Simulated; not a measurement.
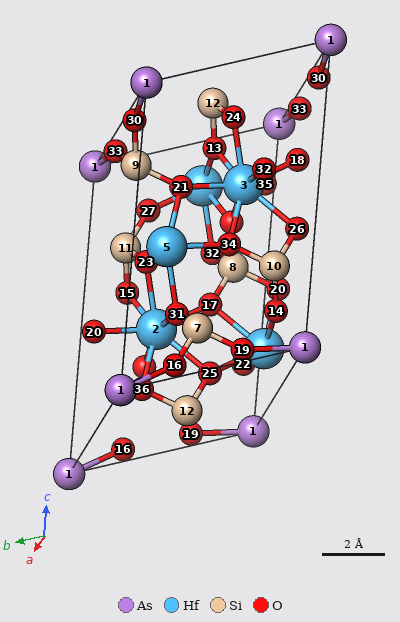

Fig. 1: The input geometry (ball-and-stick view of the cell of the calculation, seen at an oblique angle; atoms are numbered from 1 in the order of the input).

Run report: Hf5Si6AsO24, geometry relaxation (part 1 of 3)

- system: Hf5Si6AsO24 (defect cell, 36 atoms in the cell)
- method: DFT PBE, scalar-relativistic, plane waves, PAW, spin-polarised

The structure derives from a Materials Project entry. It belongs to a series of runs on one base structure; here: As_Hf, charge +0, atoms relaxed at the host's cell. Figures and captions count atoms from 1; the log counts them from 0 in places.

Output
```
Engine: dft, aarch64-unknown-linux-gnu
Pseudopotentials: kind: paw
Pseudopotential: As, paw, valence charge 15, recommended cutoff 420 eV (normal), As.paw
Pseudopotential: Hf, paw, valence charge 26, recommended cutoff 420 eV (normal), Hf.paw
Pseudopotential: Si, paw, valence charge 4, recommended cutoff 420 eV (normal), Si.paw
Pseudopotential: O, paw, valence charge 6, recommended cutoff 420 eV (normal), O.paw
Functional definition: PBE
  parameter kappa = 0.804
  parameter beta = 0.06672455060314922
  exchange = pbe_x(kappa = kappa, mu = beta*pi^2/3)
  correlation = pbe_c(beta = beta)
Crystal: 36 atoms, lattice volume = 398.383 Å³
Basis set: ecut = 420 eV, 7671 PW (Γ), exchange–correlation on 90×90×144 points (8 copies of the dense FFT grid, shifted against one another)
Bands: 193, of which v1, the nominal top of the filled ones, is band 157 counted from 1 (156 counted from 0)
Symmetry: 8 space group operations
Space group: I-4m2 (ITA 119), of the structure as read, at distance tolerance 7.4e-5 Å
Magnetic group: BNS 119.315 (UNI 975), of the structure as read, at distance tolerance 7.4e-5 Å
k-points: 4 of 8
Non-local potential: As, projectors of the file, l = 0: 2, l = 1: 2, l = 2: 3, l = 3: 1
Non-local potential: Hf, projectors of the file, l = 0: 3, l = 1: 2, l = 2: 2, l = 3: 3
Non-local potential: Si, projectors of the file, l = 0: 2, l = 1: 2, l = 2: 2
Non-local potential: O, projectors of the file, l = 0: 2, l = 1: 2, l = 2: 1
PAW form: soft (Blöchl's): semilocal exchange-correlation on the pseudo side does not see the compensation charge
PAW one-centre angular grid: As, 590 points (default); XC on 64 Gauss nodes
PAW one-centre angular grid: Hf, 590 points (default); XC on 64 Gauss nodes
PAW one-centre angular grid: Si, 110 points (default); XC on 64 Gauss nodes
PAW one-centre angular grid: O, 110 points (default); XC on 64 Gauss nodes
Initial density: superposition of atomic densities (chi_scale 0.1, normalization cell, long waves kept (reshape's long-wave potential 0.62 eV rms))
Starting moments: Σ|m| = 0.999 μB on 9 of 36 sites
Initial wavefunctions: pseudopotential atomic-orbital guess
Functional: x = pbe(κ = 0.804, μ = 0.2195149727645171), c = pbe(β = 0.06672455060314922)
SCF iter   1: F=—  HF=-100971.179133 eV  |F-HF|=—  |Δ(HF+E_count)|=         —  Δρ=6.00e-2 (↑6.00e-2 ↓5.87e-2)  dr2=1.43e2  dr2_m=7.33e-2  M=0.085 μB ∫|m|=0.319 μB  β_m=0.30  ethr=3.10e-3  ⟨swp⟩=6.0  Hψ=5380  notcnv=0  defer=152
preconditioner: auto → Kerker (q_TF=auto, 2.621 Å⁻¹)  [metal: Δε(μ)=0.003 eV  Ē_g=15.404 eV  σ=0.020 eV  W_gap=0.10  n_scr=118 (ndim 8)  ℏωp=30.2 eV  f_vac=0.000  D(μ)=39.98/eV (n_scr^D=520)]
spin=Collinear: Kerker preconditioning applied to the charge; magnetization (m = ρ↑ − ρ↓) channel mixes plain (no charge-response kernel on spin).
SCF iter   2: F=—  HF=-100956.528498 eV  |F-HF|=—  |Δ(HF+E_count)|=    1.47e1  Δρ=3.89e-2 (↑3.80e-2 ↓3.89e-2)  dr2=5.54e1  dr2_m=3.82e-2  M=0.499 μB ∫|m|=0.607 μB  β_m=0.30  ethr=3.10e-3  ⟨swp⟩=2.8  Hψ=3054  notcnv=0  defer=242
preconditioner: auto → Resta (q_TF=auto, 2.621 Å⁻¹)  ε∞=5.0  [insulator: Δε(μ)=0.090 eV  Ē_g=15.085 eV  σ=0.020 eV  W_gap=1.00  n_scr=118 (ndim 8)  ℏωp=30.2 eV  f_vac=0.000  D(μ)=0.17/eV (n_scr^D=0)  ε∞_Penn≈5.0]
spin=Collinear: Resta preconditioning applied to the charge; magnetization (m = ρ↑ − ρ↓) channel mixes plain (no charge-response kernel on spin).
SCF iter   3: F=—  HF=-100944.261965 eV  |F-HF|=—  |Δ(HF+E_count)|=    1.23e1  Δρ=1.74e-2 (↑1.71e-2 ↓1.74e-2)  dr2=1.63e1  dr2_m=1.96e-2  M=0.500 μB ∫|m|=0.584 μB  β_m=0.30  ethr=3.10e-3  ⟨swp⟩=3.4  Hψ=2722  notcnv=0  defer=240
SCF iter   4: F=—  HF=-100940.703619 eV  |F-HF|=—  |Δ(HF+E_count)|=    3.56e0  Δρ=1.01e-2 (↑1.01e-2 ↓9.81e-3)  dr2=4.81e0  dr2_m=9.67e-3  M=0.500 μB ∫|m|=0.573 μB  β_m=0.30  ethr=3.10e-3  ⟨swp⟩=3.1  Hψ=2435  notcnv=0  defer=248
SCF iter   5: F=—  HF=-100940.191497 eV  |F-HF|=—  |Δ(HF+E_count)|=   5.12e-1  Δρ=7.67e-3 (↑7.39e-3 ↓7.67e-3)  dr2=7.41e-1  dr2_m=4.23e-3  M=0.500 μB ∫|m|=0.561 μB  β_m=0.30  ethr=1.54e-3  ⟨swp⟩=4.6  Hψ=3642  notcnv=0  defer=240
SCF iter   6: F=—  HF=-100940.069391 eV  |F-HF|=—  |Δ(HF+E_count)|=   1.22e-1  Δρ=6.13e-3 (↑5.79e-3 ↓6.13e-3)  dr2=5.29e-1  dr2_m=2.31e-3  M=0.500 μB ∫|m|=0.553 μB  β_m=0.30  ethr=2.37e-4  ⟨swp⟩=4.2  Hψ=2522  notcnv=0  defer=234
SCF iter   7: F=—  HF=-100939.916199 eV  |F-HF|=—  |Δ(HF+E_count)|=   1.53e-1  Δρ=1.52e-3 (↑1.42e-3 ↓1.52e-3)  dr2=2.98e-2  dr2_m=1.21e-3  M=0.500 μB ∫|m|=0.553 μB  β_m=1.00  ethr=1.69e-4  ⟨swp⟩=4.6  Hψ=3166  notcnv=0  defer=233
SCF iter   8: F=—  HF=-100939.933825 eV  |F-HF|=—  |Δ(HF+E_count)|=   1.76e-2  Δρ=8.71e-4 (↑8.71e-4 ↓8.59e-4)  dr2=9.57e-3  dr2_m=1.89e-5  M=0.500 μB ∫|m|=0.551 μB  β_m=0.30  ethr=9.51e-6  ⟨swp⟩=3.4  Hψ=2823  notcnv=0  defer=235
SCF iter   9: F=—  HF=-100939.937011 eV  |F-HF|=—  |Δ(HF+E_count)|=   3.19e-3  Δρ=4.78e-4 (↑4.78e-4 ↓4.69e-4)  dr2=2.52e-3  dr2_m=1.38e-5  M=0.500 μB ∫|m|=0.550 μB  β_m=0.30  ethr=3.06e-6  ⟨swp⟩=2.0  Hψ=2692  notcnv=0  defer=236
Mixer restart at iter 9: flushing history
spin-set hold released at iteration 9 (site moments contracting): the magnetisation degrees of freedom join the quasi-Newton model from the next iteration; the mixer history was flushed
SCF iter  10: F=—  HF=-100939.937065 eV  |F-HF|=—  |Δ(HF+E_count)|=   5.40e-5  Δρ=3.27e-4 (↑3.27e-4 ↓3.25e-4)  dr2=1.31e-3  dr2_m=9.25e-6  M=0.500 μB ∫|m|=0.550 μB  β_m=0.61  ethr=8.07e-7  ⟨swp⟩=1.1  Hψ=1343  notcnv=0  defer=236
SCF iter  11: F=—  HF=-100939.937418 eV  |F-HF|=—  |Δ(HF+E_count)|=   3.53e-4  Δρ=1.07e-4 (↑1.04e-4 ↓1.07e-4)  dr2=2.05e-4  dr2_m=9.61e-7  M=0.500 μB ∫|m|=0.549 μB  β_m=0.60  ethr=4.20e-7  ⟨swp⟩=2.0  Hψ=2540  notcnv=0  defer=236
SCF iter  12: F=—  HF=-100939.937471 eV  |F-HF|=—  |Δ(HF+E_count)|=   5.29e-5  Δρ=4.66e-5 (↑4.45e-5 ↓4.66e-5)  dr2=3.97e-5  dr2_m=1.24e-7  M=0.500 μB ∫|m|=0.548 μB  β_m=0.78  ethr=6.56e-8  ⟨swp⟩=2.0  Hψ=2624  notcnv=0  defer=236
SCF iter  13: F=-100939.937486 eV  HF=-100939.937492 eV  |F-HF|=6.20e-6  |Δ(HF+E_count)|=   2.18e-5  Δρ=2.20e-5 (↑2.01e-5 ↓2.20e-5)  dr2=7.06e-6  dr2_m=1.54e-8  M=0.500 μB ∫|m|=0.548 μB  ethr=7.19e-9  ⟨swp⟩=12.6  Hψ=7679  notcnv=0
SCF 1 converged in 13 iterations: F = -100939.937486 eV  dr2 = 7.06e-6
  greatest PAW one-centre occupation: 1.000 electrons in one spin orbital (limit 2), on the As atom at site 0 (counted from 0), in its partial waves of l = 2
relax step   1: F+E_penalty+E_count = -100939.93748625 eV  Δ(F+E_penalty+E_count) = +0.000e0 eV  max|allowed force component| = 8.547e-1 eV/Å  Δτ_max = 0.0000 Å  (13 SCF iters, dr2 threshold 2.25e-5 eV, accepted)
Initial density: handed on by an earlier stage of this run
Starting moments: Σ|m| = 0.999 μB on 9 of 36 sites; this step starts from the density that it was given
Initial wavefunctions: those handed on with the density
iter 1 solved again at ethr=5.61e-6 eV; its pass at ethr=3.10e-3 eV (dr2=1.75e-2 eV) is discarded
SCF iter   1: F=—  HF=-100939.979598 eV  |F-HF|=—  |Δ(HF+E_count)|=         —  Δρ=1.34e-3 (↑1.12e-3 ↓1.34e-3)  dr2=1.69e-2  dr2_m=2.02e-4  M=0.500 μB ∫|m|=0.547 μB  β_m=0.30  ethr=5.61e-6  ⟨swp⟩=2.0  Hψ=4103  notcnv=0  defer=234
preconditioner: auto → Resta (q_TF=auto, 2.621 Å⁻¹)  ε∞=4.5  [insulator: Δε(μ)=0.165 eV  Ē_g=17.063 eV  σ=0.020 eV  W_gap=1.00  n_scr=118 (ndim 8)  ℏωp=31.8 eV  f_vac=0.049  D(μ)=0.00/eV (n_scr^D=0)  ε∞_Penn≈4.5]
spin=Collinear: Resta preconditioning applied to the charge; magnetization (m = ρ↑ − ρ↓) channel mixes plain (no charge-response kernel on spin).
SCF iter   2: F=—  HF=-100939.977036 eV  |F-HF|=—  |Δ(HF+E_count)|=   2.56e-3  Δρ=8.38e-4 (↑7.36e-4 ↓8.38e-4)  dr2=5.92e-3  dr2_m=8.47e-5  M=0.500 μB ∫|m|=0.547 μB  β_m=0.49  ethr=5.39e-6  ⟨swp⟩=2.2  Hψ=2480  notcnv=0  defer=234
SCF iter   3: F=—  HF=-100939.975840 eV  |F-HF|=—  |Δ(HF+E_count)|=   1.20e-3  Δρ=2.70e-4 (↑2.27e-4 ↓2.70e-4)  dr2=5.93e-4  dr2_m=1.04e-5  M=0.500 μB ∫|m|=0.547 μB  β_m=0.54  ethr=1.89e-6  ⟨swp⟩=2.4  Hψ=2524  notcnv=0  defer=234
SCF iter   4: F=—  HF=-100939.975783 eV  |F-HF|=—  |Δ(HF+E_count)|=   5.70e-5  Δρ=7.49e-5 (↑7.49e-5 ↓7.44e-5)  dr2=7.01e-5  dr2_m=3.70e-7  M=0.500 μB ∫|m|=0.548 μB  β_m=0.70  ethr=1.90e-7  ⟨swp⟩=2.0  Hψ=2327  notcnv=0  defer=234
SCF iter   5: F=-100939.975775 eV  HF=-100939.975779 eV  |F-HF|=3.80e-6  |Δ(HF+E_count)|=   3.63e-6  Δρ=2.74e-5 (↑2.65e-5 ↓2.74e-5)  dr2=9.19e-6  dr2_m=1.25e-8  M=0.500 μB ∫|m|=0.548 μB  ethr=1.46e-8  ⟨swp⟩=9.8  Hψ=6187  notcnv=0
SCF 2 converged in 5 iterations: F = -100939.975775 eV  dr2 = 9.19e-6
[... from here on the iterations of each SCF are left out, up to the last one ...]
relax step   2: F+E_penalty+E_count = -100939.97577532 eV  Δ(F+E_penalty+E_count) = -3.829e-2 eV  max|allowed force component| = 6.173e-1 eV/Å  Δτ_max = 0.0226 Å  (5 SCF iters, dr2 threshold 4.57e-5 eV, accepted)
preconditioner: auto → Resta (q_TF=auto, 2.621 Å⁻¹)  ε∞=4.5  [insulator: Δε(μ)=0.168 eV  Ē_g=17.061 eV  σ=0.020 eV  W_gap=1.00  n_scr=118 (ndim 8)  ℏωp=31.8 eV  f_vac=0.049  D(μ)=0.00/eV (n_scr^D=0)  ε∞_Penn≈4.5]
spin=Collinear: Resta preconditioning applied to the charge; magnetization (m = ρ↑ − ρ↓) channel mixes plain (no charge-response kernel on spin).
SCF 3 converged in 5 iterations: F = -100939.991544 eV  dr2 = 4.91e-6
relax step   3: F+E_penalty+E_count = -100939.99154371 eV  Δ(F+E_penalty+E_count) = -1.577e-2 eV  max|allowed force component| = 1.921e-1 eV/Å  Δτ_max = 0.0110 Å  (5 SCF iters, dr2 threshold 2.38e-5 eV, accepted)
preconditioner: auto → Resta (q_TF=auto, 2.621 Å⁻¹)  ε∞=4.5  [insulator: Δε(μ)=0.169 eV  Ē_g=17.062 eV  σ=0.020 eV  W_gap=1.00  n_scr=118 (ndim 8)  ℏωp=31.8 eV  f_vac=0.050  D(μ)=0.00/eV (n_scr^D=0)  ε∞_Penn≈4.5]
spin=Collinear: Resta preconditioning applied to the charge; magnetization (m = ρ↑ − ρ↓) channel mixes plain (no charge-response kernel on spin).
SCF 4 converged in 4 iterations: F = -100939.994110 eV  dr2 = 2.96e-6
relax step   4: F+E_penalty+E_count = -100939.99411039 eV  Δ(F+E_penalty+E_count) = -2.567e-3 eV  max|allowed force component| = 3.793e-2 eV/Å  Δτ_max = 0.0041 Å  (4 SCF iters, dr2 threshold 3.58e-6 eV, accepted)
SCF iter   1: F=—  HF=-100939.994327 eV  |F-HF|=—  |Δ(HF+E_count)|=         —  Δρ=1.49e-4 (↑1.32e-4 ↓1.49e-4)  dr2=3.16e-4  dr2_m=1.37e-6  M=0.500 μB ∫|m|=0.547 μB  β_m=0.30  ethr=4.62e-7  ⟨swp⟩=2.0  Hψ=2975  notcnv=0  defer=163
preconditioner: auto → Resta (q_TF=auto, 2.621 Å⁻¹)  ε∞=4.5  [insulator: Δε(μ)=0.168 eV  Ē_g=17.062 eV  σ=0.020 eV  W_gap=1.00  n_scr=118 (ndim 8)  ℏωp=31.8 eV  f_vac=0.050  D(μ)=0.00/eV (n_scr^D=0)  ε∞_Penn≈4.5]
spin=Collinear: Resta preconditioning applied to the charge; magnetization (m = ρ↑ − ρ↓) channel mixes plain (no charge-response kernel on spin).
SCF iter   2: F=—  HF=-100939.994269 eV  |F-HF|=—  |Δ(HF+E_count)|=   5.79e-5  Δρ=8.64e-5 (↑8.22e-5 ↓8.64e-5)  dr2=1.08e-4  dr2_m=3.72e-7  M=0.500 μB ∫|m|=0.547 μB  β_m=0.48  ethr=1.01e-7  ⟨swp⟩=1.0  Hψ=1776  notcnv=0  defer=165
SCF iter   3: F=—  HF=-100939.994237 eV  |F-HF|=—  |Δ(HF+E_count)|=   3.18e-5  Δρ=2.72e-5 (↑2.44e-5 ↓2.72e-5)  dr2=8.64e-6  dr2_m=4.95e-8  M=0.500 μB ∫|m|=0.547 μB  β_m=0.51  ethr=3.45e-8  ⟨swp⟩=2.0  Hψ=2303  notcnv=0  defer=165
SCF iter   4: F=—  HF=-100939.994307 eV  |F-HF|=—  |Δ(HF+E_count)|=   7.01e-5  Δρ=9.51e-6 (↑9.51e-6 ↓9.32e-6)  dr2=8.74e-7  dr2_m=1.01e-9  M=0.500 μB ∫|m|=0.547 μB  β_m=0.70  ethr=2.76e-9  ⟨swp⟩=2.0  Hψ=2453  notcnv=0  defer=165
SCF iter   5: F=-100939.994307 eV  HF=-100939.994307 eV  |F-HF|=3.78e-8  |Δ(HF+E_count)|=   2.03e-8  Δρ=2.22e-6 (↑2.21e-6 ↓2.22e-6)  dr2=7.72e-8  dr2_m=6.72e-11  M=0.500 μB ∫|m|=0.547 μB  ethr=3.19e-11  ⟨swp⟩=6.9  Hψ=6672  notcnv=0
SCF 5 converged in 5 iterations: F = -100939.994307 eV  dr2 = 7.72e-8
relax step   5: F+E_penalty+E_count = -100939.99430736 eV  Δ(F+E_penalty+E_count) = -1.970e-4 eV  max|allowed force component| = 1.310e-2 eV/Å  Δτ_max = 0.0021 Å  (5 SCF iters, accepted)
```

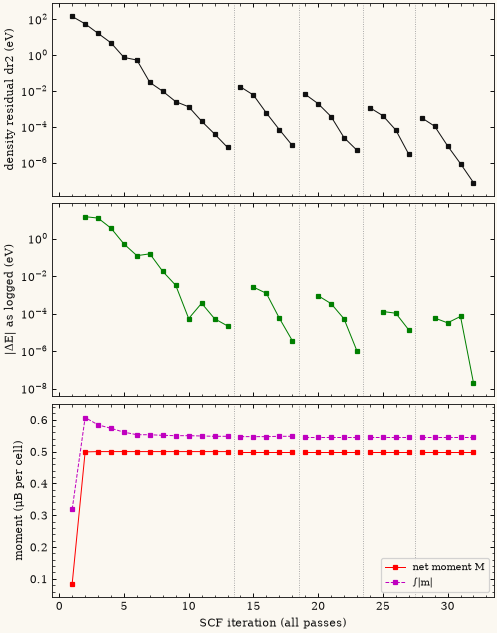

Fig. 2: Convergence of the self-consistent field: density residual dr2, size of the energy change and magnetic moment against the SCF iteration. The dotted lines part the SCF passes of the relaxation: geometry steps, rejected trials and re-solves on a re-selected basis. The 5 passes take 4 to 13 iterations each, 32 in all. The net moment goes from 0.1 to 0.5 μB per cell.

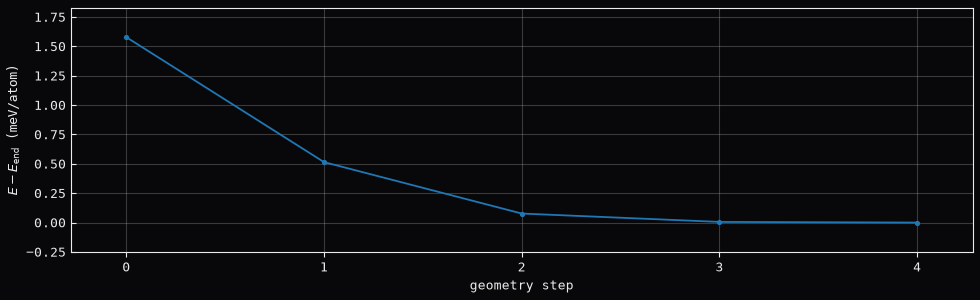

Fig. 3: Progress of the relaxation, step by step (the first geometry is step 0 here and step 1 in the log).

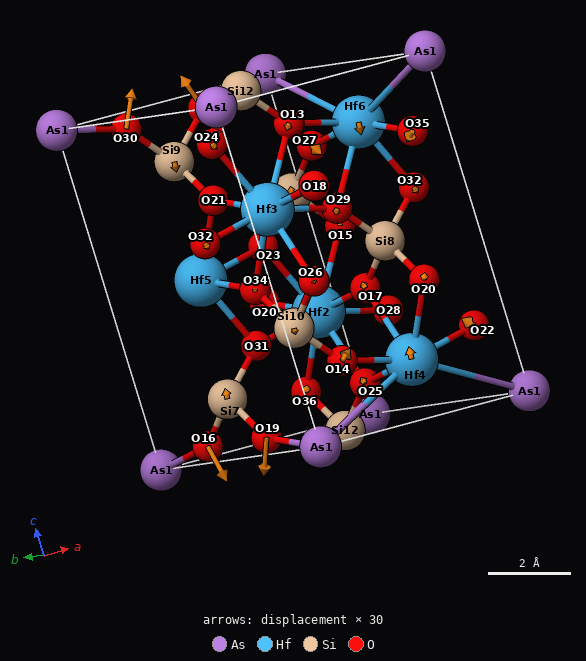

Fig. 4: The starting structure with the displacements as orange arrows, magnified 30 times (ball-and-stick view of the cell of the calculation, seen at an oblique angle). The energy falls by 1.6 meV per atom in 4 geometry steps. The largest force component goes from 0.85 to 0.013 eV/Å. The largest moves, 0.036 Å, are those of O16, O19, O30 and O33. By element the largest moves are O 0.036 Å, Hf 0.011 Å, Si 0.010 Å. As stays in place. The cell stays as it was. Among the contacts that change: Hf4–O30 2.276 → 2.250 Å, Si7–O16 1.638 → 1.655 Å, Hf4–O14 2.139 → 2.127 Å, As1–O16 2.139 → 2.149 Å. Among the angles that change: O30–Si9–O33 96.7° → 93.8°, As1–O33–Si9 149.5° → 147.1°. (Atoms are counted from 1 in the order of the input.)

```
SCF converged after 5 iterations
Magnetization: 0.5000 μB (156.7500 up, 156.2500 down)
Absolute magnetization: 0.5346 μB (∫|ρ↑−ρ↓|, with the PAW one-centre terms)
Spin contamination: 0.0004 ħ² per cell (⟨S²⟩ above its minimum at these occupations)
Per-site moments (μB) at R_I (Å): [(0.07815377314403607, 0.8862801798488684), (-0.00012517676736434785, 0.8817444723307818), (-0.0001251767673642532, 0.8817444723307815), (-0.0011552547809552175, 0.8773965199732691), (-1.6699339572272584e-5, 0.8821932270987697), (-0.0011552547809547096, 0.8773965199732694), (0.0008753946822472013, 0.6733681751743772), (3.1514640322205854e-6, 0.6751290051806258), (0.0008753946822471404, 0.6733681751743781), (0.0003293877296158488, 0.6754372688469512), (0.000329387729615891, 0.6754372688469514), (6.9551584226799244e-6, 0.6761754997382885), (2.743155903931305e-5, 0.676175499738289), (0.02426782351602701, 0.6754372688469513), (0.0006066283261961354, 0.6770266023551619), (0.053210169766670784, 0.6826645228494186), (0.0028173030403704936, 0.6751290051806262), (0.00021648994808428468, 0.6733681751743781), (0.05321016976667074, 0.6826645228494187), (0.0028173030403706627, 0.6751290051806261), (0.0002164899480844393, 0.6733681751743781), (0.024267823516027052, 0.6754372688469512), (0.0006066283261961711, 0.6770266023551615), (2.7431559039334758e-5, 0.6761754997382885), (2.7431559039637857e-5, 0.676175499738289), (0.0006066283261963549, 0.6770266023551618), (0.024267823516027097, 0.6754372688469514), (0.00021648994808426, 0.6733681751743772), (0.002817303040370568, 0.6751290051806258), (0.053210169766670735, 0.6826645228494177), (0.00021648994808421042, 0.6733681751743772), (0.002817303040370523, 0.6751290051806262), (0.0532101697666707, 0.6826645228494177), (0.0006066283261963819, 0.6770266023551617), (0.02426782351602723, 0.6754372688469514), (2.743155903950685e-5, 0.6761754997382895)]
Free energy (F): -100939.994307 eV
Harris-Foulkes:  -100939.994307 eV  (|F-HF|=3.78e-8)
Internal energy: -100939.994307 eV  (E = F + TS)
E sigma→0 (E₀):  -100939.994307 eV
Fermi energy:    9.482837 eV
--- Per-component energies (eV) ---
  E_band       = -976.408346
  E_kinetic    = 6701.440542
  E_local      = -44190.345105  (includes V_loc(G=0)·N_el)
  E_nonlocal   = -5587.226584
  E_hartree    = 19787.334684
  E_xc         = -3686.287553
  E_vxc        = -3957.915692  (∫ρ·V_xc dr)
  E_paw        = -43347.811874  (= ΣΔE_a)
  E_vpaw       = 6482.911264  (= ΣTr[D̂ρ^β])
  E_aug_tail   = 0.059719  (compensation charges beyond the density's cutoff)
  E_ewald      = -30617.158136
  E_smearing   = -0.000000  (= −TS)
  E_closure    = 0.000000  (closes the sum)
  Σ components = -100939.994307   (vs F -100939.994307, Δ=0.00e0)
```

The PBE relaxation behind this (36 atoms in its input) took 37 s (wall time) on 8 threads of Arm Neoverse V1, with a peak memory of 2.5 GiB. Launch command: `dft run input.yaml --threads 8 --pin off --max-ram 16384MiB --backend cpu --events-out ev --progress --plain --runs-dir out`. The machine was shared, so the time is rough. The program was a development build.
